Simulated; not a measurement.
# KCdF3: a jump into a vacancy on the F sites, part 2 of 4

Aim: for KCdF3, find the energy that an atom of F needs to jump into a neighbouring vacancy.

DFT PBE, scalar-relativistic, plane waves, PAW.

### Step 5. Relaxing the state after the jump

Input file input.yaml:

```yaml
crystal:
  lattice:
    - [-4.4591227935, 4.4591227935, 4.4591227935]
    - [4.4591227935, -4.4591227935, 4.4591227935]
    - [4.4591227935, 4.4591227935, -4.4591227935]
  atoms:
    - { symbol: K, position: [0.0, 0.5, 0.5] }
    - { symbol: K, position: [0.5, 0.0, 0.5] }
    - { symbol: K, position: [0.5, 0.5, 0.0] }
    - { symbol: K, position: [0.0, 0.0, 0.0] }
    - { symbol: Cd, position: [0.5, 0.5, 0.5] }
    - { symbol: Cd, position: [0.0, 0.0, 0.5] }
    - { symbol: Cd, position: [0.0, 0.5, 0.0] }
    - { symbol: Cd, position: [0.5, 0.0, 0.0] }
    - { symbol: F, position: [0.0, 0.75, 0.25] }
    - { symbol: F, position: [0.0, 0.25, 0.75] }
    - { symbol: F, position: [0.5, 0.75, 0.75] }
    - { symbol: F, position: [0.5, 0.25, 0.25] }
    - { symbol: F, position: [0.25, 0.0, 0.75] }
    - { symbol: F, position: [0.25, 0.5, 0.25] }
    - { symbol: F, position: [0.75, 0.0, 0.25] }
    - { symbol: F, position: [0.75, 0.75, 0.5] }
    - { symbol: F, position: [0.25, 0.25, 0.5] }
    - { symbol: F, position: [0.25, 0.75, 0.0] }
    - { symbol: F, position: [0.75, 0.25, 0.0] }
total_charge: 1
basis:
  ecutwfc: 420
kpoints:
  mp_grid: { grid: [4, 4, 4] }
hamiltonian:
  xc: pbe
scf:
  occupations: { method: gaussian, width: 0.05 }
output:
  forces: true
  stress: true
  eigenvalues: true
  write_density: true
  write_potential: true
  elf: true
  volumetric_format: npy
relax:
  adjacent_minimum: "off"
  f_tol: 0.02
  max_steps: 50
```

Launch:

```bash
> dft run input.yaml --threads 4 --pin off --max-ram 9216MiB --backend cpu --events-out ev --progress --plain --runs-dir out
```

Log, shortened:

```text
Warning: output.stress: scf.convergence.dr2_threshold = 1e-7 eV (the SCF's general default) is looser than the 1.9e-9 eV advised for a printed stress (1e-10 eV for each atom of the cell: 19). What an SCF threshold leaves in a stress goes as its square root, and in the free energy as the [...]
Warning: RAYON_NUM_THREADS=4 ignored (pool sized by the plan → 4); use --threads N
[...]
Pseudopotentials: kind: paw
Pseudopotential: K, paw, valence charge 9, recommended cutoff 420 eV (normal), K.paw
Pseudopotential: Cd, paw, valence charge 20, recommended cutoff 420 eV (normal), Cd.paw
[...]
    - { symbol: F, position: [0.5358783120756252, 0.25580149921956336, 0.2916798112951887] }
    - { symbol: F, position: [0.25000000000000006, 0.0, 0.75] }
    - { symbol: F, position: [0.24999999999999994, 0.49999999999999994, 0.25] }
    - { symbol: F, position: [0.75, 0.0, 0.25000000000000006] }
    - { symbol: F, position: [0.7800768128560618, 0.7441985007804366, 0.5358783120756253] }
    - { symbol: F, position: [0.2916798112951887, 0.2558014992195634, 0.5358783120756253] }
    - { symbol: F, position: [0.2083201887048114, 0.7441985007804366, -0.03587831207562531] }
    - { symbol: F, position: [0.7199231871439381, 0.25580149921956347, -0.03587831207562528] }
```

It took 2.1 min on 4 threads of Arm Neoverse V1, shared host; peak memory 1.3 GiB.

The steps of the relaxation:

```
step  E - E(step 1) (eV/cell)  largest force component (eV/Å)
   1                   0.0000                          0.9861
   2                  -0.3824                          0.2429
   3                  -0.4142                          0.0724
   4                  -0.4636                          0.2374
   5                  -0.4961                          0.1523
   6                  -0.5113                          0.0606
   7                  -0.5281                          0.0344
   8                  -0.5300                          0.0220
   9                  -0.5303                          0.0015
```

Step 1 is the start.

Axes a, b and c in the maps are those of this run's conventional cell (a, b, c = 8.918, 8.918, 8.918 Å).

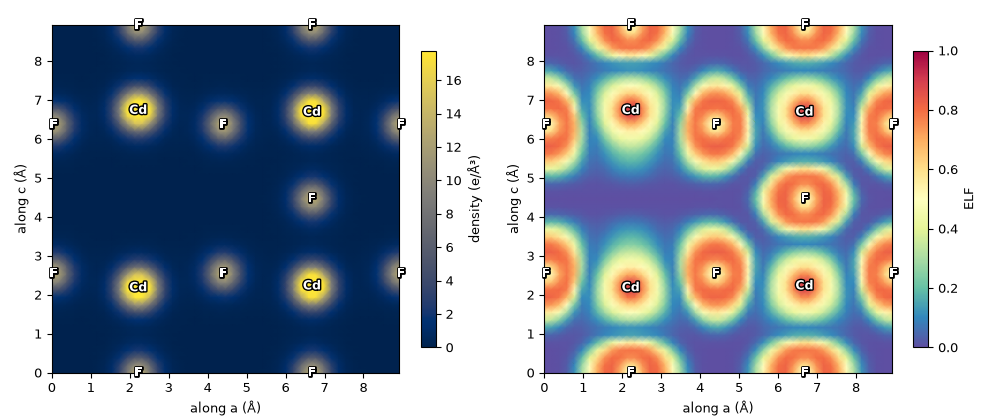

Density (left) and ELF (right) in a lattice plane of the grid's cell (edges 8.92 and 8.92 Å, at 0.250 of the third edge), which holds Cd and F. Only atoms in the plane are labelled; the density scale stops at 17.77 e/Å³. Both are smooth fields of the valence electrons: close to the nuclei they are not physical.

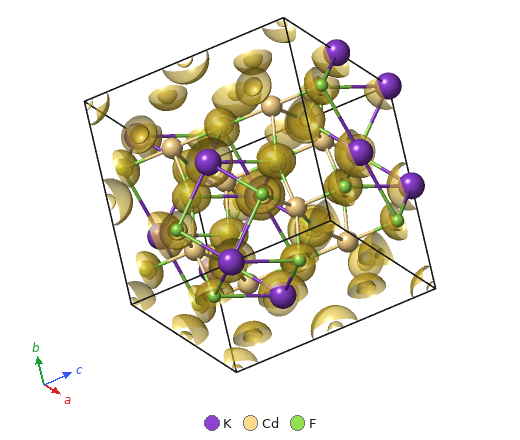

Surface of ELF = 0.77, drawn in one cell.

Outside the cores ELF peaks at 0.83 in the shell around F, 0.6 Å from F.

(Part 2 of 4 ends here.)
